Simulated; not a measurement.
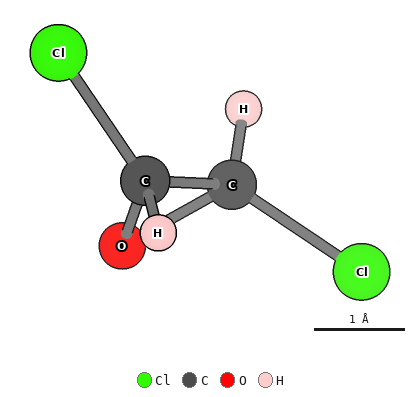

The structure as given in the input (ball-and-stick view, seen at a tilt). Bond lengths as drawn: C–C 1.45 Å, C–Cl 1.74 Å, C–H 1.08 Å and C–O 1.40 Å.

## Run report: C₂H₂Cl₂O, molecular dynamics (part 1 of 2)

System: C₂H₂Cl₂O.
Method: RKS r2SCAN-rvv10/6-31G*.

The geometry comes from this level: PBE0-D4/def2-TZVP. Figures and captions count atoms from 1; the log counts them from 0 in places.

Input file:
```yaml
crystal:
  periodic: [false, false, false]
  atoms:
    - {symbol: Cl, position_ang: [-1.856191, -0.468187, 1.077874]}
    - {symbol: C, position_ang: [-0.417986, 0.317237, 0.480375]}
    - {symbol: O, position_ang: [0.813134, -0.233071, 0.857176]}
    - {symbol: C, position_ang: [0.440261, -0.337988, -0.488348]}
    - {symbol: Cl, position_ang: [1.359624, 0.591508, -1.642966]}
    - {symbol: H, position_ang: [-0.494397, 1.398083, 0.519699]}
    - {symbol: H, position_ang: [0.216855, -1.335582, -0.849609]}
basis:
  gaussian: {orbitals: "6-31G*"}
hamiltonian: {xc: {name: r2SCAN}, dispersion: rvv10}
md: {timestep: 0.5 fs, n_steps: 30, ensemble: nve, temperature: 700, initial_velocities: maxwell_boltzmann, seed: 528}
```

Machine: 2 threads of Arm Neoverse V1, 23 GiB of memory available, shared host.

Launch command:
```bash
dft run in.yaml --threads 2 --pin off --events-out ev --progress --plain --max-ram 4352MiB
```

The program's output:
```
Functional definition: r2SCAN+rVV10
  name "r2SCAN+rVV10"
  cite "Furness, Kaplan, Ning, Perdew & Sun, J. Phys. Chem. Lett. 11, 8208 (2020) doi:10.1021/acs.jpclett.0c02405"
  cite "Furness, Kaplan, Ning, Perdew & Sun, J. Phys. Chem. Lett. 11, 9248 (2020) doi:10.1021/acs.jpclett.0c03077"
  cite "Vydrov & Van Voorhis, J. Chem. Phys. 133, 244103 (2010) doi:10.1063/1.3521275"
  cite "Sabatini, Gorni & de Gironcoli, Phys. Rev. B 87, 041108(R) (2013) doi:10.1103/PhysRevB.87.041108"
  cite "Ning et al., Phys. Rev. B 106, 075422 (2022) doi:10.1103/PhysRevB.106.075422"
  parent "r2scan"
  parameter k0 = 0.174
  parameter k1 = 0.065
  parameter a1 = 4.9479
  exchange = r2scan_x(k0 = k0, k1 = k1, a1 = a1)
  correlation = r2scan_c + rvv10(11.95, 0.0093)
1003 factors; their error is unknown
mean field evaluation 1: about -29188.3056 eV, gradient 3.3e1 eV
mean field evaluation 2: about -29182.6713 eV, gradient 6.2e1 eV
mean field evaluation 4: about -29190.5234 eV, gradient 3.9e0 eV
mean field evaluation 8: about -29190.5603 eV, gradient 4.3e-2 eV
mean field evaluation 16: about -29190.4919 eV, gradient 2.5e-5 eV
mean field -29190.49186580 eV, -1072.7307900420 hartree, gradient 1.2e-5 eV, S^2 0.000000; 0 other end points of the search recorded, 0 dependent functions left out
the calculation of the forces begins
reference -29190.49187219 eV, -1072.7307902769 hartree; 28, 28 occupied and 59, 59 virtual orbitals, 1003 factors
md step     0: t =     0.00 fs  T =   700.0 K  F+E_penalty+E_count = -29190.49186580 eV  E_kin = 0.452410 eV  conserved = -29190.03945580 eV  (30 SCF iters)
these checks for a lower state are left out or cut short: starts, cluster_reference, orbital_swaps, neighbouring_geometries, increment
1003 factors; their error is unknown
mean field -29190.48078010 eV, -1072.7303826502 hartree, gradient 1.2e-5 eV, S^2 0.000000; 0 other end points of the search recorded, 0 dependent functions left out
the calculation of the forces begins
reference -29190.48078648 eV, -1072.7303828847 hartree; 28, 28 occupied and 59, 59 virtual orbitals, 1003 factors
md step     1: t =     0.50 fs  T =   683.1 K  F+E_penalty+E_count = -29190.48078010 eV  E_kin = 0.441500 eV  conserved = -29190.03928054 eV  (32 SCF iters)
[... from here on the SCF iterations and repeated set-up lines of each step are left out, up to the last step ...]
md step     2: t =     1.00 fs  T =   641.2 K  F+E_penalty+E_count = -29190.45311543 eV  E_kin = 0.414393 eV  conserved = -29190.03872276 eV  (31 SCF iters)
md step     3: t =     1.50 fs  T =   587.8 K  F+E_penalty+E_count = -29190.41784418 eV  E_kin = 0.379870 eV  conserved = -29190.03797377 eV  (31 SCF iters)
md step     4: t =     2.00 fs  T =   540.4 K  F+E_penalty+E_count = -29190.38663718 eV  E_kin = 0.349244 eV  conserved = -29190.03739307 eV  (31 SCF iters)
md step     5: t =     2.50 fs  T =   512.3 K  F+E_penalty+E_count = -29190.36841143 eV  E_kin = 0.331115 eV  conserved = -29190.03729617 eV  (31 SCF iters)
md step     6: t =     3.00 fs  T =   505.9 K  F+E_penalty+E_count = -29190.36465822 eV  E_kin = 0.326943 eV  conserved = -29190.03771480 eV  (32 SCF iters)
md step     7: t =     3.50 fs  T =   511.5 K  F+E_penalty+E_count = -29190.36896385 eV  E_kin = 0.330591 eV  conserved = -29190.03837281 eV  (33 SCF iters)
md step     8: t =     4.00 fs  T =   514.0 K  F+E_penalty+E_count = -29190.37107485 eV  E_kin = 0.332172 eV  conserved = -29190.03890301 eV  (32 SCF iters)
md step     9: t =     4.50 fs  T =   500.3 K  F+E_penalty+E_count = -29190.36242479 eV  E_kin = 0.323341 eV  conserved = -29190.03908366 eV  (33 SCF iters)
md step    10: t =     5.00 fs  T =   465.3 K  F+E_penalty+E_count = -29190.33965739 eV  E_kin = 0.300752 eV  conserved = -29190.03890563 eV  (33 SCF iters)
md step    11: t =     5.50 fs  T =   412.3 K  F+E_penalty+E_count = -29190.30499219 eV  E_kin = 0.266496 eV  conserved = -29190.03849637 eV  (33 SCF iters)
md step    12: t =     6.00 fs  T =   350.3 K  F+E_penalty+E_count = -29190.26442227 eV  E_kin = 0.226407 eV  conserved = -29190.03801524 eV  (33 SCF iters)
md step    13: t =     6.50 fs  T =   290.4 K  F+E_penalty+E_count = -29190.22528015 eV  E_kin = 0.187690 eV  conserved = -29190.03759054 eV  (33 SCF iters)
md step    14: t =     7.00 fs  T =   242.7 K  F+E_penalty+E_count = -29190.19418122 eV  E_kin = 0.156879 eV  conserved = -29190.03730216 eV  (33 SCF iters)
md step    15: t =     7.50 fs  T =   214.3 K  F+E_penalty+E_count = -29190.17567781 eV  E_kin = 0.138489 eV  conserved = -29190.03718910 eV  (33 SCF iters)
md step    16: t =     8.00 fs  T =   207.8 K  F+E_penalty+E_count = -29190.17156597 eV  E_kin = 0.134304 eV  conserved = -29190.03726186 eV  (32 SCF iters)
md step    17: t =     8.50 fs  T =   221.5 K  F+E_penalty+E_count = -29190.18069190 eV  E_kin = 0.143185 eV  conserved = -29190.03750720 eV  (33 SCF iters)
md step    18: t =     9.00 fs  T =   249.6 K  F+E_penalty+E_count = -29190.19917806 eV  E_kin = 0.161291 eV  conserved = -29190.03788660 eV  (48 SCF iters)
md step    19: t =     9.50 fs  T =   282.8 K  F+E_penalty+E_count = -29190.22109401 eV  E_kin = 0.182766 eV  conserved = -29190.03832781 eV  (33 SCF iters)
md step    20: t =    10.00 fs  T =   310.9 K  F+E_penalty+E_count = -29190.23967590 eV  E_kin = 0.200958 eV  conserved = -29190.03871784 eV  (33 SCF iters)
md step    21: t =    10.50 fs  T =   325.3 K  F+E_penalty+E_count = -29190.24915107 eV  E_kin = 0.210236 eV  conserved = -29190.03891484 eV  (33 SCF iters)
md step    22: t =    11.00 fs  T =   322.1 K  F+E_penalty+E_count = -29190.24693637 eV  E_kin = 0.208143 eV  conserved = -29190.03879378 eV  (33 SCF iters)
md step    23: t =    11.50 fs  T =   305.0 K  F+E_penalty+E_count = -29190.23544379 eV  E_kin = 0.197110 eV  conserved = -29190.03833411 eV  (33 SCF iters)
md step    24: t =    12.00 fs  T =   285.5 K  F+E_penalty+E_count = -29190.22219248 eV  E_kin = 0.184492 eV  conserved = -29190.03770042 eV  (32 SCF iters)
md step    25: t =    12.50 fs  T =   278.4 K  F+E_penalty+E_count = -29190.21712667 eV  E_kin = 0.179906 eV  conserved = -29190.03722022 eV  (33 SCF iters)
md step    26: t =    13.00 fs  T =   294.7 K  F+E_penalty+E_count = -29190.22763428 eV  E_kin = 0.190437 eV  conserved = -29190.03719749 eV  (33 SCF iters)
md step    27: t =    13.50 fs  T =   334.8 K  F+E_penalty+E_count = -29190.25405606 eV  E_kin = 0.216375 eV  conserved = -29190.03768142 eV  (32 SCF iters)
md step    28: t =    14.00 fs  T =   387.7 K  F+E_penalty+E_count = -29190.28898495 eV  E_kin = 0.250567 eV  conserved = -29190.03841760 eV  (33 SCF iters)
md step    29: t =    14.50 fs  T =   436.3 K  F+E_penalty+E_count = -29190.32102918 eV  E_kin = 0.281989 eV  conserved = -29190.03904036 eV  (33 SCF iters)
these checks for a lower state are left out or cut short: starts, cluster_reference, orbital_swaps, neighbouring_geometries, increment
1003 factors; their error is unknown
mean field -29190.34031051 eV, -1072.7252204880 hartree, gradient 1.3e-5 eV, S^2 0.000000; 0 other end points of the search recorded, 0 dependent functions left out
the calculation of the forces begins
reference -29190.34031688 eV, -1072.7252207219 hartree; 28, 28 occupied and 59, 59 virtual orbitals, 1003 factors
1003 factors; their error is unknown
mean field evaluation 256: about -29190.3400 eV, gradient 3.7e-1 eV
mean field -29190.34031051 eV, -1072.7252204880 hartree, gradient 1.3e-5 eV, S^2 0.000000; 1 other end points of the search recorded, 0 dependent functions left out
the calculation of the forces begins
reference -29190.34031688 eV, -1072.7252207219 hartree; 28, 28 occupied and 59, 59 virtual orbitals, 1003 factors
md step    30: t =    15.00 fs  T =   465.7 K  F+E_penalty+E_count = -29190.34031051 eV  E_kin = 0.301001 eV  conserved = -29190.03930935 eV  (49 SCF iters)
```

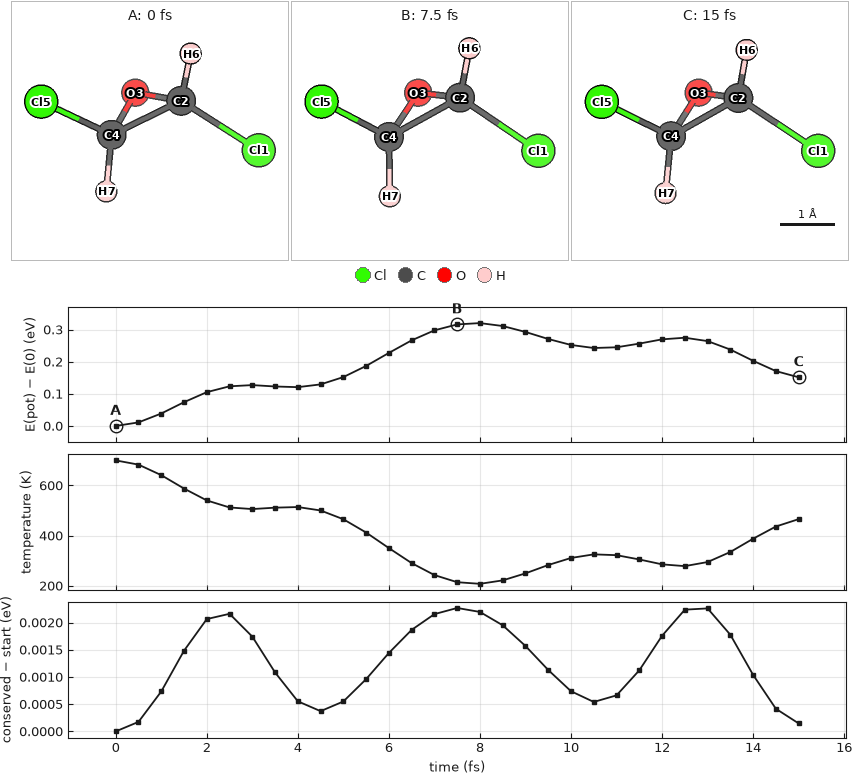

Frames of the molecular dynamics (ball-and-stick, seen at a tilt) above the curves, on which the letters mark them. The trajectory kept here has 31 frames over 15 fs. The temperature starts at 700 K, ranges from 208 to 700 K and averages 308 K over the second half. The potential energy ends 0.152 eV above its first value. The conserved quantity stays within 0.0023 eV. After an unweighted best fit of the last frame on the first, the root-mean-square displacement is 0.07 Å.

```
Total energy: -29190.34031688 eV, -1072.7252207219 hartree
Atom 0 at    -1.859468    -0.462494     1.052144 Å, force     0.152938     0.559450    -0.126619 eV/Å
Atom 1 at    -0.351906     0.356534     0.474734 Å, force    -1.042405    -1.555763     0.457457 eV/Å
Atom 2 at     0.797760    -0.272013     0.954194 Å, force     0.861795     0.111399    -0.865499 eV/Å
Atom 3 at     0.479252    -0.410162    -0.440017 Å, force     0.062770     1.144154    -0.029802 eV/Å
Atom 4 at     1.330131     0.615779    -1.677074 Å, force     0.091575    -0.705824     0.607839 eV/Å
Atom 5 at    -0.392734     1.434479     0.524987 Å, force    -0.135692     0.268428    -0.094666 eV/Å
Atom 6 at     0.259709    -1.415960    -0.799057 Å, force     0.009020     0.178155     0.051291 eV/Å
Dipole moment:    -0.058226     0.032661    -0.134423 e Å
```

Trajectory as extended XYZ (Å, eV, eV/Å), 31 frames, from step=0 to step=30:
```
7
Properties=species:S:1:pos:R:3:forces:R:3 step=0 time_fs=0.0 energy=-29190.49187 temperature=700.0
Cl   -1.8562   -0.4682    1.0779   -0.4225  -0.2306   0.1963
C    -0.4180    0.3172    0.4804   -0.1558   0.3845  -0.1255
O     0.8131   -0.2331    0.8572    0.5141  -0.1428   0.5520
C     0.4403   -0.3380   -0.4883   -0.2005  -0.2855  -0.2571
Cl    1.3596    0.5915   -1.6430    0.2900   0.2674  -0.3385
H    -0.4944    1.3981    0.5197   -0.0109   0.1670   0.0271
H     0.2169   -1.3356   -0.8496   -0.0144  -0.1600  -0.0542
7
Properties=species:S:1:pos:R:3:forces:R:3 step=1 time_fs=0.5 energy=-29190.48078 temperature=683.1
Cl   -1.8561   -0.4682    1.0769   -0.3958  -0.1859   0.1903
C    -0.4146    0.3220    0.4835   -0.0929  -0.4754  -0.3686
O     0.8097   -0.2335    0.8601    0.6436  -0.1885   0.5257
C     0.4453   -0.3448   -0.4890   -0.3687   0.2539   0.0434
Cl    1.3584    0.5926   -1.6442    0.2969   0.2026  -0.3025
H    -0.4910    1.3849    0.5173   -0.0538   0.8390   0.0623
H     0.2090   -1.3314   -0.8470   -0.0293  -0.4456  -0.1505
7
Properties=species:S:1:pos:R:3:forces:R:3 step=2 time_fs=1.0 energy=-29190.45312 temperature=641.2
Cl   -1.8561   -0.4681    1.0760   -0.3681  -0.1402   0.1836
C    -0.4112    0.3267    0.4866   -0.0391  -1.3160  -0.5900
O     0.8064   -0.2339    0.8630    0.7674  -0.2327   0.4941
C     0.4503   -0.3515   -0.4897   -0.5197   0.7542   0.3224
Cl    1.3572    0.5937   -1.6454    0.3019   0.1371  -0.2654
H    -0.4877    1.3738    0.5150   -0.0965   1.4944   0.0903
H     0.2012   -1.3283   -0.8448   -0.0459  -0.6968  -0.2351
7
Properties=species:S:1:pos:R:3:forces:R:3 step=3 time_fs=1.5 energy=-29190.41784 temperature=587.8
Cl   -1.8561   -0.4681    1.0750   -0.3397  -0.0944   0.1762
C    -0.4079    0.3310    0.4896   -0.0038  -2.0314  -0.7841
O     0.8032   -0.2344    0.8661    0.8859  -0.2756   0.4597
C     0.4552   -0.3581   -0.4903   -0.6610   1.1788   0.5630
Cl    1.3560    0.5948   -1.6466    0.3050   0.0715  -0.2270
H    -0.4847    1.3662    0.5129   -0.1317   2.0325   0.1086
H     0.1932   -1.3268   -0.8431   -0.0546  -0.8814  -0.2963
7
Properties=species:S:1:pos:R:3:forces:R:3 step=4 time_fs=2.0 energy=-29190.38664 temperature=540.4
Cl   -1.8562   -0.4681    1.0741   -0.3112  -0.0498   0.1685
C    -0.4045    0.3350    0.4925    0.0037  -2.5137  -0.9491
O     0.8001   -0.2349    0.8692    0.9999  -0.3176   0.4246
C     0.4600   -0.3645   -0.4908   -0.8011   1.4981   0.7518
Cl    1.3548    0.5960   -1.6478    0.3061   0.0068  -0.1875
H    -0.4819    1.3635    0.5111   -0.1515   2.3501   0.1164
H     0.1850   -1.3274   -0.8422   -0.0458  -0.9738  -0.3247
7
Properties=species:S:1:pos:R:3:forces:R:3 step=5 time_fs=2.5 energy=-29190.36841 temperature=512.3
Cl   -1.8562   -0.4681    1.0732   -0.2831  -0.0072   0.1606
C    -0.4012    0.3385    0.4951   -0.0226  -2.6900  -1.0865
O     0.7972   -0.2355    0.8723    1.1099  -0.3588   0.3906
C     0.4646   -0.3705   -0.4911   -0.9477   1.6965   0.8821
Cl    1.3536    0.5971   -1.6491    0.3054  -0.0566  -0.1470
H    -0.4795    1.3664    0.5095   -0.1499   2.3771   0.1157
H     0.1768   -1.3304   -0.8420   -0.0120  -0.9610  -0.3153
7
Properties=species:S:1:pos:R:3:forces:R:3 step=6 time_fs=3.0 energy=-29190.36466 temperature=505.9
Cl   -1.8563   -0.4681    1.0723   -0.2555   0.0331   0.1526
C    -0.3978    0.3415    0.4975   -0.0831  -2.5517  -1.2003
O     0.7944   -0.2361    0.8756    1.2159  -0.3992   0.3587
C     0.4690   -0.3762   -0.4912   -1.1044   1.7763   0.9542
Cl    1.3525    0.5982   -1.6504    0.3031  -0.1181  -0.1058
H    -0.4775    1.3750    0.5083   -0.1257   2.1059   0.1098
H     0.1685   -1.3357   -0.8426    0.0498  -0.8462  -0.2692
7
Properties=species:S:1:pos:R:3:forces:R:3 step=7 time_fs=3.5 energy=-29190.36896 temperature=511.5
Cl   -1.8564   -0.4681    1.0714   -0.2285   0.0712   0.1447
C    -0.3945    0.3439    0.4997   -0.1717  -2.1586  -1.2950
O     0.7919   -0.2368    0.8789    1.3170  -0.4379   0.3291
C     0.4732   -0.3816   -0.4912   -1.2702   1.7559   0.9759
Cl    1.3514    0.5994   -1.6517    0.2994  -0.1775  -0.0640
H    -0.4758    1.3887    0.5073   -0.0829   1.5945   0.1021
H     0.1604   -1.3430   -0.8438    0.1370  -0.6477  -0.1927
7
Properties=species:S:1:pos:R:3:forces:R:3 step=8 time_fs=4.0 energy=-29190.37107 temperature=514.0
Cl   -1.8565   -0.4681    1.0705   -0.2019   0.1076   0.1366
C    -0.3912    0.3459    0.5016   -0.2784  -1.6126  -1.3742
O     0.7895   -0.2375    0.8822    1.4117  -0.4738   0.3011
C     0.4771   -0.3866   -0.4910   -1.4391   1.6651   0.9595
Cl    1.3503    0.6005   -1.6529    0.2943  -0.2346  -0.0219
H    -0.4743    1.4061    0.5065   -0.0289   0.9419   0.0950
H     0.1526   -1.3518   -0.8455    0.2422  -0.3937  -0.0961
```

The run behind this (7 atoms in its input) took 2.9 min of wall time on 2 threads of Arm Neoverse V1. The machine was shared with other jobs. The program was a development build.
